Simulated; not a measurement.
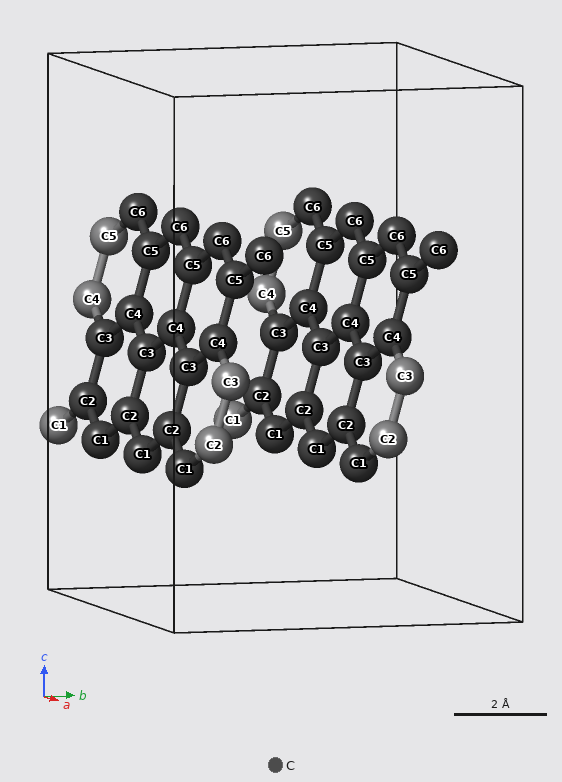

**Figure 1.** The input geometry (ball-and-stick view of the 3 × 2 repeat of the cell, with the vacuum cut short, seen slightly off an axis; neighbours outside the cell are drawn fainter; atoms are numbered from 1 in the order of the input). An atom can appear more than once, as a periodic image. Near neighbours in the periodic cell (some may lie outside the picture): C has 2 C at 1.42 Å; C has 3 C at 1.42 Å.

# Run report: C, geometry relaxation (part 1 of 2)

System: C (slab, 6 atoms in the cell).
Method: DFT PBEsol, scalar-relativistic, plane waves, PAW, PAW set soft_1, no spin polarisation.

The structure derives from an entry of the Crystallography Open Database. The input holds or restrains some coordinates. Forces given for the steps count only the free coordinates. Figures and captions count atoms from 1; the log counts them from 0 in places.

## Output
```
Warning: [file] the record states the generating functional pbe (its physics header spells it `PBE`), which answers neither for hamiltonian.xc's functional nor for the pbesol family's — results may be inconsistent (PPs are generated against a specific XC)
Engine: dft, x86_64-unknown-linux-gnu
Pseudopotentials: kind: paw
Pseudopotential: C, paw, valence charge 4, recommended cutoff 420 eV (normal), [file]
Functional definition: PBEsol
  exchange = pbesol_x
  correlation = pbesol_c
Crystal: 6 atoms, lattice volume = 177.206 Å³
Basis set: ecut = 420 eV, 3467 PW (Γ), exchange–correlation on 36×54×256 points (8 copies of the dense FFT grid, shifted against one another)
Bands: 18, of which v1, the nominal top of the filled ones, is band 12 counted from 1 (11 counted from 0)
Symmetry: 1 space group operations
k-points: 39 of 77 (time reversal used)
Non-local potential: C, projectors of the file, l = 0: 2, l = 1: 2, l = 2: 1
PAW form: soft (Blöchl's): semilocal exchange-correlation on the pseudo side does not see the compensation charge
PAW frozen core: C, regenerated for the run's functional, and the local potential with it (the file was generated under x = pbe(κ = 0.804, μ = 0.2195149727645171), c = pbe(β = 0.06672455060314922))
PAW one-centre angular grid: C, 110 points (default); XC on 64 Gauss nodes
Initial density: superposition of atomic densities (neutral atoms: chi_scale 0, normalization atom)
Initial wavefunctions: pseudopotential atomic-orbital guess
Functional: x = pbesol(κ = 0.804, μ = 0.12345679012345678), c = pbesol(β = 0.046)
SCF iter   1: F=—  HF=-1476.098942 eV  |F-HF|=—  |Δ(HF+E_count)|=         —  Δρ=6.64e-2  dr2=6.87e0  ethr=3.10e-3  p=0.000 e·Å  D=3.27e-14 V/Å  ΔV_dip=-0.00 eV  dr2_dipole=1.06e-5  V_vac-E_F(+/−)=8.62/8.62 eV  ⟨swp⟩=7.6  Hψ=4577  notcnv=0  defer=10
efield: sawtooth ramp at fractional position 0.9800 (placed from the atoms, in the widest stretch of the axis that holds none; the zero of the levels goes with the place), width 0.0400; the density the first Hamiltonian is built on has a dipole p = 0.000 e·Å; the dipole correction subtracts the counter field D = 3.27e-14 V/Å, which shifts the + side's vacuum level by -0.00 eV against the − side's; the planar-averaged density in the ramp window peaks in size at 3.3e-7 e/Å³
preconditioner: auto → LDOS  [metal: Δε(μ)=0.005 eV  Ē_g=13.978 eV  σ=0.050 eV  W_gap=0.05  n_scr=24 (ndim 8)  ℏωp=13.7 eV  f_vac=0.576  D(μ)=8.28/eV (n_scr^D=66)  β→1.0]
SCF iter   2: F=—  HF=-1473.386329 eV  |F-HF|=—  |Δ(HF+E_count)|=    2.71e0  Δρ=1.79e-2  dr2=1.22e0  ethr=3.10e-3  p=0.000 e·Å  D=1.42e-4 V/Å  ΔV_dip=-0.00 eV  dr2_dipole=1.47e-5  V_vac-E_F(+/−)=8.00/8.00 eV  ⟨swp⟩=3.5  Hψ=2000  notcnv=0  defer=50
SCF iter   3: F=—  HF=-1473.304689 eV  |F-HF|=—  |Δ(HF+E_count)|=   8.16e-2  Δρ=8.91e-3  dr2=2.95e-1  ethr=3.10e-3  p=0.000 e·Å  D=8.23e-5 V/Å  ΔV_dip=-0.00 eV  dr2_dipole=1.78e-5  V_vac-E_F(+/−)=7.48/7.49 eV  ⟨swp⟩=2.5  Hψ=1301  notcnv=0  defer=50
SCF iter   4: F=—  HF=-1473.279241 eV  |F-HF|=—  |Δ(HF+E_count)|=   2.54e-2  Δρ=7.93e-3  dr2=1.07e-1  ethr=1.23e-3  p=-0.000 e·Å  D=-1.93e-4 V/Å  ΔV_dip=0.00 eV  dr2_dipole=5.46e-5  V_vac-E_F(+/−)=6.94/6.94 eV  ⟨swp⟩=3.2  Hψ=1182  notcnv=0  defer=52
SCF iter   5: F=—  HF=-1473.259966 eV  |F-HF|=—  |Δ(HF+E_count)|=   1.93e-2  Δρ=2.20e-3  dr2=6.47e-3  ethr=4.45e-4  p=-0.000 e·Å  D=-1.75e-4 V/Å  ΔV_dip=0.00 eV  dr2_dipole=5.79e-5  V_vac-E_F(+/−)=6.80/6.79 eV  ⟨swp⟩=3.4  Hψ=1341  notcnv=0  defer=50
SCF iter   6: F=—  HF=-1473.260066 eV  |F-HF|=—  |Δ(HF+E_count)|=   1.00e-4  Δρ=5.62e-4  dr2=5.96e-4  ethr=2.70e-5  p=-0.000 e·Å  D=-1.02e-4 V/Å  ΔV_dip=0.00 eV  dr2_dipole=1.27e-5  V_vac-E_F(+/−)=6.74/6.74 eV  ⟨swp⟩=2.5  Hψ=1225  notcnv=0  defer=50
SCF iter   7: F=—  HF=-1473.260131 eV  |F-HF|=—  |Δ(HF+E_count)|=   6.51e-5  Δρ=2.11e-4  dr2=1.03e-4  ethr=2.48e-6  p=-0.000 e·Å  D=-7.09e-5 V/Å  ΔV_dip=0.00 eV  dr2_dipole=2.25e-6  V_vac-E_F(+/−)=6.72/6.72 eV  ⟨swp⟩=2.7  Hψ=1180  notcnv=0  defer=50
SCF iter   8: F=-1473.260160 eV  HF=-1473.260162 eV  |F-HF|=1.47e-6  |Δ(HF+E_count)|=   3.07e-5  Δρ=5.80e-5  dr2=8.39e-6  ethr=9.38e-8  p=-0.000 e·Å  D=-4.19e-5 V/Å  ΔV_dip=0.00 eV  dr2_dipole=1.32e-6  V_vac-E_F(+/−)=6.71/6.71 eV  ⟨swp⟩=19.2  Hψ=7577  notcnv=0
SCF 1 converged in 8 iterations: F = -1473.260160 eV  dr2 = 8.39e-6
  greatest PAW one-centre occupation: 0.690 electrons in one spin orbital (limit 2), on the C atom at site 0 (counted from 0), in its partial waves of l = 0
relax step   1: F+E_penalty+E_count = -1473.26016023 eV  Δ(F+E_penalty+E_count) = +0.000e0 eV  max|allowed force component| = 3.138e0 eV/Å  Δτ_max = 0.0000 Å  (8 SCF iters, dr2 threshold 2.25e-5 eV, accepted)
Initial density: handed on by an earlier stage of this run
Initial wavefunctions: those handed on with the density
iter 1 solved again at ethr=2.12e-3 eV; its pass at ethr=3.10e-3 eV (dr2=5.09e-1 eV) is discarded
SCF iter   1: F=—  HF=-1473.348349 eV  |F-HF|=—  |Δ(HF+E_count)|=         —  Δρ=6.64e-3  dr2=4.85e-1  ethr=2.12e-3  p=-0.000 e·Å  D=-4.19e-5 V/Å  ΔV_dip=0.00 eV  dr2_dipole=2.10e-1  V_vac-E_F(+/−)=6.70/6.70 eV  ⟨swp⟩=1.0  Hψ=2446  notcnv=0  defer=52
efield: sawtooth ramp at fractional position 0.9800 (handed on by an earlier solve), width 0.0400; the density the first Hamiltonian is built on has a dipole p = -0.000 e·Å; the dipole correction subtracts the counter field D = -4.19e-5 V/Å, which shifts the + side's vacuum level by +0.00 eV against the − side's; the planar-averaged density in the ramp window peaks in size at 1.0e-6 e/Å³
preconditioner: auto → LDOS  [metal: Δε(μ)=0.023 eV  Ē_g=13.043 eV  σ=0.050 eV  W_gap=0.25  n_scr=24 (ndim 8)  ℏωp=13.7 eV  f_vac=0.587  D(μ)=5.93/eV (n_scr^D=36)  β→1.0]
SCF iter   2: F=—  HF=-1473.339298 eV  |F-HF|=—  |Δ(HF+E_count)|=   9.05e-3  Δρ=2.43e-3  dr2=1.31e-2  ethr=2.02e-3  p=0.009 e·Å  D=9.25e-3 V/Å  ΔV_dip=-0.17 eV  dr2_dipole=2.30e-3  V_vac-E_F(+/−)=6.56/6.74 eV  ⟨swp⟩=1.8  Hψ=791  notcnv=0  defer=52
SCF iter   3: F=—  HF=-1473.338781 eV  |F-HF|=—  |Δ(HF+E_count)|=   5.17e-4  Δρ=7.77e-4  dr2=1.70e-3  ethr=5.45e-5  p=0.008 e·Å  D=8.43e-3 V/Å  ΔV_dip=-0.16 eV  dr2_dipole=2.60e-4  V_vac-E_F(+/−)=6.58/6.74 eV  ⟨swp⟩=2.1  Hψ=1236  notcnv=0  defer=53
SCF iter   4: F=—  HF=-1473.338797 eV  |F-HF|=—  |Δ(HF+E_count)|=   1.70e-5  Δρ=2.36e-4  dr2=1.74e-4  ethr=7.07e-6  p=0.009 e·Å  D=8.81e-3 V/Å  ΔV_dip=-0.17 eV  dr2_dipole=2.35e-8  V_vac-E_F(+/−)=6.57/6.74 eV  ⟨swp⟩=2.5  Hψ=1130  notcnv=0  defer=53
SCF iter   5: F=—  HF=-1473.338846 eV  |F-HF|=—  |Δ(HF+E_count)|=   4.84e-5  Δρ=1.27e-4  dr2=6.74e-5  ethr=4.17e-7  p=0.009 e·Å  D=9.65e-3 V/Å  ΔV_dip=-0.18 eV  dr2_dipole=6.84e-6  V_vac-E_F(+/−)=6.55/6.74 eV  ⟨swp⟩=17.9  Hψ=7272  notcnv=0
SCF iter   6: F=-1473.338813 eV  HF=-1473.338846 eV  |F-HF|=3.33e-5  |Δ(HF+E_count)|=   4.87e-7  Δρ=6.90e-5  dr2=3.08e-5  ethr=2.81e-7  p=0.010 e·Å  D=1.00e-2 V/Å  ΔV_dip=-0.19 eV  dr2_dipole=8.39e-6  V_vac-E_F(+/−)=6.55/6.74 eV  ⟨swp⟩=15.8  Hψ=6416  notcnv=0
SCF 2 converged in 6 iterations: F = -1473.338813 eV  dr2 = 3.08e-5
  greatest PAW one-centre occupation: 0.692 electrons in one spin orbital (limit 2), on the C atom at site 5 (counted from 0), in its partial waves of l = 0
relax step   2: F+E_penalty+E_count = -1473.33881315 eV  Δ(F+E_penalty+E_count) = -7.865e-2 eV  max|allowed force component| = 2.013e0 eV/Å  Δτ_max = 0.0181 Å  (6 SCF iters, dr2 threshold 1.00e-4 eV, accepted)
SCF iter   1: F=—  HF=-1473.433573 eV  |F-HF|=—  |Δ(HF+E_count)|=         —  Δρ=1.30e-2  dr2=2.00e0  ethr=3.10e-3  p=0.010 e·Å  D=1.00e-2 V/Å  ΔV_dip=-0.19 eV  dr2_dipole=8.55e-1  V_vac-E_F(+/−)=6.51/6.69 eV  ⟨swp⟩=3.3  Hψ=2044  notcnv=0  defer=49
efield: sawtooth ramp at fractional position 0.9800 (handed on by an earlier solve), width 0.0400; the density the first Hamiltonian is built on has a dipole p = 0.010 e·Å; the dipole correction subtracts the counter field D = 1.00e-2 V/Å, which shifts the + side's vacuum level by -0.19 eV against the − side's; the planar-averaged density in the ramp window peaks in size at 9.5e-7 e/Å³
preconditioner: auto → LDOS  [metal: Δε(μ)=0.022 eV  Ē_g=13.151 eV  σ=0.050 eV  W_gap=0.24  n_scr=24 (ndim 8)  ℏωp=13.7 eV  f_vac=0.589  D(μ)=4.78/eV (n_scr^D=30)  β→1.0]
SCF iter   2: F=—  HF=-1473.401506 eV  |F-HF|=—  |Δ(HF+E_count)|=   3.21e-2  Δρ=5.24e-3  dr2=2.54e-1  ethr=3.10e-3  p=0.030 e·Å  D=3.11e-2 V/Å  ΔV_dip=-0.58 eV  dr2_dipole=9.38e-2  V_vac-E_F(+/−)=6.21/6.80 eV  ⟨swp⟩=1.9  Hψ=1087  notcnv=0  defer=48
SCF iter   3: F=—  HF=-1473.401354 eV  |F-HF|=—  |Δ(HF+E_count)|=   1.52e-4  Δρ=1.27e-3  dr2=6.27e-3  ethr=1.06e-3  p=0.026 e·Å  D=2.68e-2 V/Å  ΔV_dip=-0.50 eV  dr2_dipole=2.29e-3  V_vac-E_F(+/−)=6.27/6.77 eV  ⟨swp⟩=2.1  Hψ=742  notcnv=0  defer=48
SCF iter   4: F=—  HF=-1473.400761 eV  |F-HF|=—  |Δ(HF+E_count)|=   5.93e-4  Δρ=6.88e-4  dr2=1.68e-3  ethr=2.61e-5  p=0.028 e·Å  D=2.85e-2 V/Å  ΔV_dip=-0.53 eV  dr2_dipole=1.89e-4  V_vac-E_F(+/−)=6.24/6.77 eV  ⟨swp⟩=2.2  Hψ=1185  notcnv=0  defer=48
SCF iter   5: F=—  HF=-1473.400627 eV  |F-HF|=—  |Δ(HF+E_count)|=   1.33e-4  Δρ=3.16e-4  dr2=4.14e-4  ethr=6.98e-6  p=0.029 e·Å  D=3.00e-2 V/Å  ΔV_dip=-0.56 eV  dr2_dipole=1.85e-5  V_vac-E_F(+/−)=6.21/6.77 eV  ⟨swp⟩=2.0  Hψ=837  notcnv=0  defer=48
SCF iter   6: F=—  HF=-1473.400637 eV  |F-HF|=—  |Δ(HF+E_count)|=   9.29e-6  Δρ=1.32e-4  dr2=5.39e-5  ethr=4.17e-7  p=0.030 e·Å  D=3.08e-2 V/Å  ΔV_dip=-0.58 eV  dr2_dipole=7.87e-7  V_vac-E_F(+/−)=6.19/6.77 eV  ⟨swp⟩=19.6  Hψ=7593  notcnv=0
SCF iter   7: F=-1473.400591 eV  HF=-1473.400637 eV  |F-HF|=4.59e-5  |Δ(HF+E_count)|=   6.44e-7  Δρ=9.67e-5  dr2=4.22e-5  ethr=2.25e-7  p=0.030 e·Å  D=3.09e-2 V/Å  ΔV_dip=-0.58 eV  dr2_dipole=1.29e-5  V_vac-E_F(+/−)=6.19/6.77 eV  ⟨swp⟩=15.9  Hψ=6433  notcnv=0
SCF 3 converged in 7 iterations: F = -1473.400591 eV  dr2 = 4.22e-5
  greatest PAW one-centre occupation: 0.698 electrons in one spin orbital (limit 2), on the C atom at site 5 (counted from 0), in its partial waves of l = 0
relax step   3: F+E_penalty+E_count = -1473.40059141 eV  Δ(F+E_penalty+E_count) = -6.178e-2 eV  max|allowed force component| = 2.728e-1 eV/Å  Δτ_max = 0.0584 Å  (7 SCF iters, dr2 threshold 1.00e-4 eV, accepted)
iter 1 solved again at ethr=1.97e-4 eV; its pass at ethr=3.10e-3 eV (dr2=4.74e-2 eV) is discarded
SCF iter   1: F=—  HF=-1473.410292 eV  |F-HF|=—  |Δ(HF+E_count)|=         —  Δρ=4.15e-3  dr2=5.24e-2  ethr=1.97e-4  p=0.030 e·Å  D=3.09e-2 V/Å  ΔV_dip=-0.58 eV  dr2_dipole=1.39e-2  V_vac-E_F(+/−)=6.21/6.79 eV  ⟨swp⟩=1.1  Hψ=2769  notcnv=0  defer=52
efield: sawtooth ramp at fractional position 0.9800 (handed on by an earlier solve), width 0.0400; the density the first Hamiltonian is built on has a dipole p = 0.030 e·Å; the dipole correction subtracts the counter field D = 3.09e-2 V/Å, which shifts the + side's vacuum level by -0.58 eV against the − side's; the planar-averaged density in the ramp window peaks in size at 9.7e-7 e/Å³
preconditioner: auto → LDOS  [metal: Δε(μ)=0.005 eV  Ē_g=13.073 eV  σ=0.050 eV  W_gap=0.06  n_scr=24 (ndim 8)  ℏωp=13.7 eV  f_vac=0.590  D(μ)=5.75/eV (n_scr^D=36)  β→1.0]
SCF iter   2: F=—  HF=-1473.406823 eV  |F-HF|=—  |Δ(HF+E_count)|=   3.47e-3  Δρ=2.90e-3  dr2=1.42e-2  ethr=1.97e-4  p=0.030 e·Å  D=3.06e-2 V/Å  ΔV_dip=-0.58 eV  dr2_dipole=3.05e-4  V_vac-E_F(+/−)=6.19/6.77 eV  ⟨swp⟩=3.0  Hψ=1201  notcnv=0  defer=52
SCF iter   3: F=—  HF=-1473.404135 eV  |F-HF|=—  |Δ(HF+E_count)|=   2.69e-3  Δρ=9.52e-4  dr2=1.29e-3  ethr=5.91e-5  p=0.030 e·Å  D=3.03e-2 V/Å  ΔV_dip=-0.57 eV  dr2_dipole=2.24e-5  V_vac-E_F(+/−)=6.21/6.78 eV  ⟨swp⟩=2.3  Hψ=1104  notcnv=0  defer=52
SCF iter   4: F=—  HF=-1473.404020 eV  |F-HF|=—  |Δ(HF+E_count)|=   1.15e-4  Δρ=4.58e-4  dr2=1.04e-3  ethr=5.36e-6  p=0.030 e·Å  D=3.05e-2 V/Å  ΔV_dip=-0.57 eV  dr2_dipole=3.30e-4  V_vac-E_F(+/−)=6.20/6.78 eV  ⟨swp⟩=2.3  Hψ=1005  notcnv=0  defer=52
SCF iter   5: F=—  HF=-1473.404037 eV  |F-HF|=—  |Δ(HF+E_count)|=   1.69e-5  Δρ=2.43e-4  dr2=4.21e-4  ethr=4.34e-6  p=0.030 e·Å  D=3.05e-2 V/Å  ΔV_dip=-0.57 eV  dr2_dipole=1.55e-4  V_vac-E_F(+/−)=6.20/6.77 eV  ⟨swp⟩=1.5  Hψ=676  notcnv=0  defer=52
SCF iter   6: F=—  HF=-1473.404045 eV  |F-HF|=—  |Δ(HF+E_count)|=   8.19e-6  Δρ=8.58e-5  dr2=1.22e-5  ethr=1.75e-6  p=0.030 e·Å  D=3.03e-2 V/Å  ΔV_dip=-0.57 eV  dr2_dipole=3.21e-9  V_vac-E_F(+/−)=6.20/6.77 eV  ⟨swp⟩=1.5  Hψ=697  notcnv=0  defer=52
iter 7 did not close the SCF: its close was put off until two iterations running show no level that it waits for move by more than its bar (scf_convergence_deferred on its scf_iter line)
SCF iter   7: F=-1473.404046 eV  HF=-1473.404045 eV  |F-HF|=6.62e-7  |Δ(HF+E_count)|=   2.68e-8  Δρ=1.86e-5  dr2=8.73e-7  ethr=1.94e-8  p=0.030 e·Å  D=3.04e-2 V/Å  ΔV_dip=-0.57 eV  dr2_dipole=1.26e-8  V_vac-E_F(+/−)=6.21/6.77 eV  ⟨swp⟩=19.2  Hψ=6798  notcnv=0
iter 8 did not close the SCF: its close was put off until two iterations running show no level that it waits for move by more than its bar (scf_convergence_deferred on its scf_iter line)
SCF iter   8: F=-1473.404045 eV  HF=-1473.404046 eV  |F-HF|=8.55e-7  |Δ(HF+E_count)|=   1.10e-6  Δρ=1.08e-5  dr2=8.09e-7  ethr=3.64e-9  p=0.030 e·Å  D=3.04e-2 V/Å  ΔV_dip=-0.57 eV  dr2_dipole=2.68e-7  V_vac-E_F(+/−)=6.20/6.78 eV  ⟨swp⟩=11.8  Hψ=5594  notcnv=0
SCF iter   9: F=-1473.404046 eV  HF=-1473.404046 eV  |F-HF|=3.44e-8  |Δ(HF+E_count)|=   2.20e-8  Δρ=4.03e-6  dr2=7.28e-8  ethr=3.37e-9  p=0.030 e·Å  D=3.04e-2 V/Å  ΔV_dip=-0.57 eV  dr2_dipole=5.96e-9  V_vac-E_F(+/−)=6.20/6.78 eV  ⟨swp⟩=10.0  Hψ=5115  notcnv=0
SCF 4 converged in 9 iterations: F = -1473.404046 eV  dr2 = 7.28e-8
relax step   4: F+E_penalty+E_count = -1473.40404600 eV  Δ(F+E_penalty+E_count) = -3.455e-3 eV  max|allowed force component| = 3.141e-2 eV/Å  Δτ_max = 0.0386 Å  (9 SCF iters, dr2 threshold 4.65e-6 eV, accepted)
SCF iter   1: F=—  HF=-1473.407524 eV  |F-HF|=—  |Δ(HF+E_count)|=         —  Δρ=2.85e-3  dr2=1.05e-2  ethr=1.25e-3  p=0.030 e·Å  D=3.04e-2 V/Å  ΔV_dip=-0.57 eV  dr2_dipole=8.23e-6  V_vac-E_F(+/−)=6.21/6.78 eV  ⟨swp⟩=2.6  Hψ=1852  notcnv=0  defer=53
efield: sawtooth ramp at fractional position 0.9800 (handed on by an earlier solve), width 0.0400; the density the first Hamiltonian is built on has a dipole p = 0.030 e·Å; the dipole correction subtracts the counter field D = 3.04e-2 V/Å, which shifts the + side's vacuum level by -0.57 eV against the − side's; the planar-averaged density in the ramp window peaks in size at 5.9e-7 e/Å³
preconditioner: auto → LDOS  [metal: Δε(μ)=0.005 eV  Ē_g=13.082 eV  σ=0.050 eV  W_gap=0.05  n_scr=24 (ndim 8)  ℏωp=13.7 eV  f_vac=0.590  D(μ)=5.68/eV (n_scr^D=36)  β→1.0]
SCF iter   2: F=—  HF=-1473.406651 eV  |F-HF|=—  |Δ(HF+E_count)|=   8.73e-4  Δρ=2.50e-3  dr2=1.50e-2  ethr=4.36e-5  p=0.031 e·Å  D=3.12e-2 V/Å  ΔV_dip=-0.59 eV  dr2_dipole=2.67e-3  V_vac-E_F(+/−)=6.19/6.77 eV  ⟨swp⟩=2.0  Hψ=1533  notcnv=0  defer=53
SCF iter   3: F=—  HF=-1473.404197 eV  |F-HF|=—  |Δ(HF+E_count)|=   2.45e-3  Δρ=2.39e-4  dr2=1.20e-4  ethr=4.36e-5  p=0.030 e·Å  D=3.06e-2 V/Å  ΔV_dip=-0.58 eV  dr2_dipole=1.49e-5  V_vac-E_F(+/−)=6.20/6.77 eV  ⟨swp⟩=2.5  Hψ=987  notcnv=0  defer=53
SCF iter   4: F=—  HF=-1473.404193 eV  |F-HF|=—  |Δ(HF+E_count)|=   3.87e-6  Δρ=1.22e-4  dr2=4.96e-5  ethr=5.01e-7  p=0.030 e·Å  D=3.07e-2 V/Å  ΔV_dip=-0.58 eV  dr2_dipole=1.39e-5  V_vac-E_F(+/−)=6.20/6.77 eV  ⟨swp⟩=2.3  Hψ=1210  notcnv=0  defer=53
SCF iter   5: F=—  HF=-1473.404197 eV  |F-HF|=—  |Δ(HF+E_count)|=   3.98e-6  Δρ=7.80e-5  dr2=3.96e-5  ethr=2.07e-7  p=0.030 e·Å  D=3.08e-2 V/Å  ΔV_dip=-0.58 eV  dr2_dipole=1.48e-5  V_vac-E_F(+/−)=6.20/6.77 eV  ⟨swp⟩=1.0  Hψ=677  notcnv=0  defer=53
SCF iter   6: F=—  HF=-1473.404196 eV  |F-HF|=—  |Δ(HF+E_count)|=   4.31e-7  Δρ=4.81e-5  dr2=1.44e-5  ethr=1.65e-7  p=0.030 e·Å  D=3.08e-2 V/Å  ΔV_dip=-0.58 eV  dr2_dipole=5.29e-6  V_vac-E_F(+/−)=6.20/6.77 eV  ⟨swp⟩=1.0  Hψ=651  notcnv=0  defer=53
SCF iter   7: F=—  HF=-1473.404197 eV  |F-HF|=—  |Δ(HF+E_count)|=   9.35e-7  Δρ=1.10e-5  dr2=6.17e-7  ethr=6.01e-8  p=0.030 e·Å  D=3.08e-2 V/Å  ΔV_dip=-0.58 eV  dr2_dipole=2.16e-7  V_vac-E_F(+/−)=6.20/6.77 eV  ⟨swp⟩=1.0  Hψ=650  notcnv=0  defer=53
SCF iter   8: F=—  HF=-1473.404198 eV  |F-HF|=—  |Δ(HF+E_count)|=   2.15e-7  Δρ=5.00e-6  dr2=1.53e-7  ethr=2.57e-9  p=0.030 e·Å  D=3.08e-2 V/Å  ΔV_dip=-0.58 eV  dr2_dipole=5.55e-8  V_vac-E_F(+/−)=6.20/6.77 eV  ⟨swp⟩=1.2  Hψ=665  notcnv=0  defer=53
SCF iter   9: F=-1473.404198 eV  HF=-1473.404198 eV  |F-HF|=2.13e-8  |Δ(HF+E_count)|=   2.54e-8  Δρ=1.36e-6  dr2=2.92e-9  ethr=4.17e-10  p=0.030 e·Å  D=3.08e-2 V/Å  ΔV_dip=-0.58 eV  dr2_dipole=6.47e-11  V_vac-E_F(+/−)=6.20/6.77 eV  ⟨swp⟩=16.1  Hψ=5357  notcnv=0
SCF 5 converged in 9 iterations: F = -1473.404198 eV  dr2 = 2.92e-9
relax step   5: F+E_penalty+E_count = -1473.40419757 eV  Δ(F+E_penalty+E_count) = -1.516e-4 eV  max|allowed force component| = 3.100e-3 eV/Å  Δτ_max = 0.0285 Å  (9 SCF iters, accepted)
```

Time and hardware: a run of the PBEsol relaxation behind this (6 atoms in its input) took 26 s of wall time on 2 threads of Intel Xeon 6975P-C (Granite Rapids), with a peak memory of 0.48 GiB. Launch command: `dft run input.yaml --threads 2 --pin off --max-ram 6144MiB --backend cpu --events-out ev --progress --plain --runs-dir out`. The host was shared with other jobs. The program was a development build.
